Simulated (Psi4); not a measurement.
**PbO (SMILES [O][Pb]) at BLYP/def2-TZVP (core potential)**

Aim: the vertical singlet–triplet gap of PbO at BLYP/def2-TZVP (core potential), from 2 runs. The job is set up through a Python script.

Program for the calculation: Psi4 1.11.

5 further runs of the same task are left out: 4 that didn't finish, 1 set aside as unsound or not needed.

**Experimental background.**

The most precise values concern the v = 5 level of the excited C′ state of ²⁰⁸PbO. Double-resonance laser spectroscopy of the a–C′ band, on isotopically enriched vapour at 973 K, gives a rotational constant B₅ = 0.2395 ± 0.0003 cm⁻¹ [1]. Vibrational averaging puts B₅ below the equilibrium constant of C′. The vibrational energy is G(5) = 2625.1 ± 0.1 cm⁻¹, taking Te = 24947 cm⁻¹ from earlier work [1]; a revised Te would shift G(5) equally in the opposite sense.

Four other states were seen in emission to the ground state X from flames of lead vapour and ozone at 500–600 K [2]. The a–X (0,0) band lies at 15912 cm⁻¹ from a fit to band heads, and the B–X (0,0) head was observed at 22178 cm⁻¹ [2]. The terms linear in v′ are 478.4 cm⁻¹ for a and 502.0 cm⁻¹ for B, with quadratic terms of −2.5 and −3.8 cm⁻¹ [2]. The authors regard earlier literature constants for a, A and B as better determined than their own [2]. Minimum-to-minimum energies lie above the (0,0) positions by roughly 0.01–0.02 eV, since X has the larger zero-point energy.

For A, the part of the emission that follows laser excitation of the ozone gives a (0,0) head at 19708 cm⁻¹ and a linear term of 441.9 cm⁻¹, under a tentative assignment [2]. Individual heads depart from the A and b fits by up to several tens of cm⁻¹ [2].

The b state has a linear term of 441.0 cm⁻¹ and a head at 16297 cm⁻¹ assigned as (0,0) [2]. This assignment is tentative: the numbering rests on band positions without isotope shifts and could be off by a whole vibrational quantum.

Sources

[1] "Preparation and detection of states with simultaneous spin alignment and molecular orientation in PbO" (2008, arXiv:0807.4851)
[2] "A Study of the Chemiluminescence of the Pb + O3 Reactions" (1976, doi:10.6028/jres.080A.018)

This is context; the session makes no direct comparison.

**1. The system as given**

The species is PbO (2 atoms), meant as a singlet with charge 0. SMILES: `[O][Pb]`. Geometry: the measured bond length.

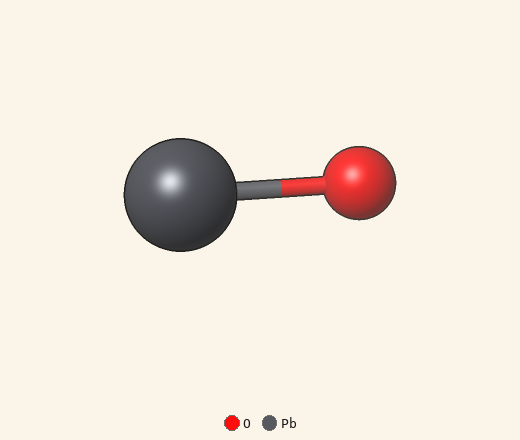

The structure, seen from a chosen angle (oxygen red, lead dark grey).

**2. The energy at BLYP/def2-TZVP (core potential)**

File opb.xyz:

```xyz
2
OPb
O      0.000000     0.000000     0.000000
Pb     0.000000     0.000000     1.921813
```

File calc.py:

```python
import psi4

psi4.set_memory('1600 MB')
psi4.set_num_threads(1)
psi4.core.set_output_file('opb.out', False)

with open('opb.xyz') as f:
    atoms = ''.join(f.readlines()[2:])
mol = psi4.geometry('0 1\n' + atoms + 'symmetry c1\nno_reorient\nno_com')

psi4.set_options({
    'basis': 'def2-TZVP',
    'puream': True,
    'e_convergence': 1e-09,
    'd_convergence': 1e-08,
    'scf_type': 'pk',
    'dft_radial_points': 99,
    'dft_spherical_points': 590,
})

e, wfn = psi4.energy("blyp", return_wfn=True)
psi4.oeprop(wfn, "LOWDIN_CHARGES", "MULLIKEN_CHARGES", "WIBERG_LOWDIN_INDICES", title="BLYP")
print(f'blyp energy: {e:.10f} Eh')
```

Launch:

```console
python calc.py
```

opb.out:

```text
[...]
    !!!  WARNING: ECP capability is in beta. Please check occupations closely.  !!!
[...]
  Running in c1 symmetry.
[...]
  Nuclear repulsion =   48.462149583710797
[...]
  Multiplicity = 1
[...]
  Nalpha       = 15
  Nbeta        = 15
[...]
    Number of basis functions: 81
[...]
 WARNING: Atomic UHF is not converging! Try casting from a smaller basis or call Rob at CCMST.
   -------------------------
[...]
   @RKS iter   1:  -267.49044847714418   -8.79466e-01   1.48456e-02 ADIIS/DIIS
[...]
   @RKS iter  14:  -268.10099391989104   -3.97904e-13   6.95628e-10 DIIS
[...]
    Orbital Energies [Eh]
    ---------------------
    Doubly Occupied:
       1A    -18.732072     2A     -5.326708     3A     -3.200859
       4A     -3.200859     5A     -3.188805     6A     -0.836155
       7A     -0.783676     8A     -0.783676     9A     -0.773185
      10A     -0.773185    11A     -0.709936    12A     -0.428774
      13A     -0.224124    14A     -0.224124    15A     -0.220581
[...]
  @RKS Final Energy:  -268.10099391989104
   => Energetics <=
    Nuclear Repulsion Energy =             48.4621495837107972
    One-Electron Energy =                -536.9106730429652998
    Two-Electron Energy =                 244.9214856934144677
    DFT Exchange-Correlation Energy =     -24.5739561540510003
    Empirical Dispersion Energy =           0.0000000000000000
    VV10 Nonlocal Energy =                  0.0000000000000000
    Total Energy =                       -268.1009939198910388
[...]
 Multipole Moments:
 ------------------------------------------------------------------------------------
     Multipole            Electronic (a.u.)      Nuclear  (a.u.)        Total (a.u.)
 ------------------------------------------------------------------------------------
 L = 1.  Multiply by 2.5417464519 to convert [e a0] to [Debye]
 Dipole X            :          0.0000000            0.0000000            0.0000000
 Dipole Y            :          0.0000000            0.0000000            0.0000000
 Dipole Z            :        -78.2243706           79.8974052            1.6730346
 Magnitude           :                                                    1.6730346
[...]
  Mulliken Charges: (a.u.)
   Center  Symbol    Alpha    Beta     Spin     Total
       1     O     4.30133  4.30133  0.00000 -0.60267
       2    PB    10.69867 10.69867  0.00000  0.60267
   Total alpha = 15.00000, Total beta = 15.00000, Total charge =  0.00000
  Lowdin Charges: (a.u.)
   Center  Symbol    Alpha    Beta     Spin     Total
       1     O     4.22258  4.22258  0.00000 -0.44515
       2    PB    10.77742 10.77742  0.00000  0.44515
  Total alpha = 15.00000, Total beta = 15.00000, Total charge =  0.00000
[...]
```

The script printed:

```text
blyp energy: -268.1009939199 Eh
```

Run time: 16 s. Hardware: 1 thread of Intel Xeon at 2.50GHz (Skylake/Cascade Lake), shared host; peak memory 0.52 GiB.

**3. The triplet, same level**

File run.py:

```python
import psi4

psi4.set_memory(1600000000)
psi4.set_num_threads(1)
psi4.core.set_output_file('psi4.out', False)

molecule = psi4.geometry("""
0 3
O      0.00000000     0.00000000     0.00000000
Pb     0.00000000     0.00000000     3.63170023
units au
symmetry c1
""")

psi4.set_options({
    'reference': 'uks',
    'puream': True,
    'e_convergence': 1e-09,
    'd_convergence': 1e-06,
    'scf_type': 'pk',
    'dft_radial_points': 99,
    'dft_spherical_points': 590,
    'maxiter': 100,
    'soscf': True,
    'soscf_start_convergence': 0.001,
})

e_tot, wfn = psi4.energy('blyp/def2-TZVP', return_wfn=True)
psi4.oeprop(wfn, 'WIBERG_LOWDIN_INDICES', 'MAYER_INDICES', 'QUADRUPOLE', title='BLYP')
print('E =', round(e_tot, 9))
```

Launch:

```console
python run.py
```

psi4.out:

```text
[...]
    !!!  WARNING: ECP capability is in beta. Please check occupations closely.  !!!
[...]
  Running in c1 symmetry.
[...]
  Nuclear repulsion =   48.462149641684498
[...]
  Multiplicity = 3
[...]
  Nalpha       = 16
  Nbeta        = 14
[...]
    Number of basis functions: 81
[...]
 WARNING: Atomic UHF is not converging! Try casting from a smaller basis or call Rob at CCMST.
   -------------------------
[...]
   @UKS iter   1:  -267.70308125174807   -1.03305e+00   1.00949e-02 ADIIS/DIIS
[...]
   @UKS iter  20:  -267.99194761207372   -3.73291e-10   9.34547e-08 SOKS, nmicro=conv
[...]
   @S^2 Observed:                2.003925113E+00
[...]
    Orbital Energies [Eh]
    ---------------------
    Alpha Occupied:
       1A    -18.811256     2A     -5.328227     3A     -3.203418
       4A     -3.197918     5A     -3.193582     6A     -0.900792
       7A     -0.783724     8A     -0.781160     9A     -0.779262
      10A     -0.775512    11A     -0.745721    12A     -0.453500
      13A     -0.331521    14A     -0.285825    15A     -0.272818
      16A     -0.123230
    Alpha Virtual:
      17A     -0.116895    18A     -0.028676    19A      0.081308
      20A      0.085519    21A      0.115504    22A      0.147716
      23A      0.151101    24A      0.162835    25A      0.186295
[...]
  @UKS Final Energy:  -267.99194761207372
   => Energetics <=
    Nuclear Repulsion Energy =             48.4621496416844977
    One-Electron Energy =                -536.1901016880922271
    Two-Electron Energy =                 244.3188159365365379
    DFT Exchange-Correlation Energy =     -24.5828115022025315
    Empirical Dispersion Energy =           0.0000000000000000
    VV10 Nonlocal Energy =                  0.0000000000000000
    Total Energy =                       -267.9919476120737158
[...]
 Multipole Moments:
 ------------------------------------------------------------------------------------
     Multipole            Electronic (a.u.)      Nuclear  (a.u.)        Total (a.u.)
 ------------------------------------------------------------------------------------
 L = 1.  Multiply by 2.5417464519 to convert [e a0] to [Debye]
 Dipole X            :          0.1242714            0.0000000            0.1242714
 Dipole Y            :         -0.0581778            0.0000000           -0.0581778
 Dipole Z            :         22.0713469          -21.2728729            0.7984740
 Magnitude           :                                                    0.8101783
 L = 2.  Multiply by 1.3450342976 to convert [e a0^2] to [Debye ang]
 Quadrupole XX       :        -25.9485360            0.0000000          -25.9485360
 Quadrupole XY       :          1.5146285            0.0000000            1.5146285
[...]
```

Standard output:

```text
E = -267.991947612
```

It took 2.5 min on 1 thread of Intel Xeon at 2.50GHz (Skylake/Cascade Lake), shared host; peak memory 0.52 GiB.

**4. Summary of results**

Level: BLYP/def2-TZVP (core potential).

```
                                        quantity          value
                           singlet: total energy  -268.10099 Eh
                          singlet: dipole moment         4.25 D
                            singlet: HOMO energy       -6.00 eV
                            singlet: LUMO energy       -2.86 eV
                          singlet: HOMO–LUMO gap        3.14 eV
                           triplet: total energy  -267.99195 Eh
                          triplet: dipole moment         2.06 D
     triplet: HOMO energy (highest over α and β)       -3.35 eV
                                   triplet: ⟨S²⟩          2.004
vertical energy of the triplet above the singlet       2.967 eV
```

In words: At this shape the triplet lies 2.97 eV (68 kcal/mol) above the singlet.
